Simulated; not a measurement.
# CaPb₃: density of states by element and shell

CaPb₃ in the cubic space group Pm3̄m; a = 4.891 Å. Computed with LDA (a plane-wave cutoff of 420 eV and 8 × 8 × 8 k-points); the density of states was taken on 10 × 10 × 10 k-points. Zero is the Fermi level. Much of the empty weight without a curve is what the projection leaves unassigned; part of that should be Ca 3d, which it lacks.

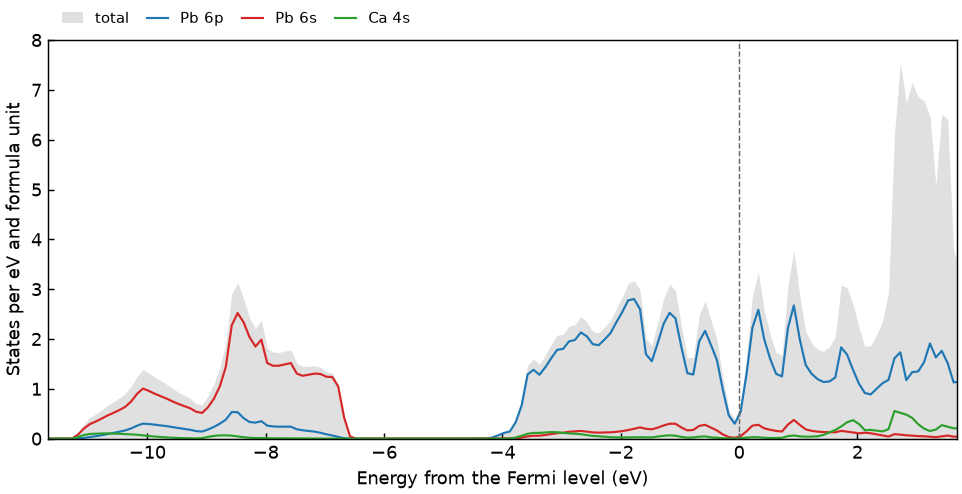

At the Fermi level lie 0.60 states per eV and formula unit, mainly Pb 6p (78 %). The Fermi level lies at a dip of the curve, which within 1.5 eV rises to 3.1 below and 3.8 above. The tallest filled peak in the plot stands near −1.8 eV and is mainly Pb 6p (88 %).

Spin–orbit coupling is left out. It splits the 6p states of Pb by over 1 eV, so the real states there look different.

Run time: 20 s on 2 threads of Arm Neoverse V1, shared host (SCF, states at listed k-points, bands and DOS, LDA, CaPb3, 4 atoms, k-mesh 8×8×8, cutoff 420 eV, dense mesh 10×10×10).
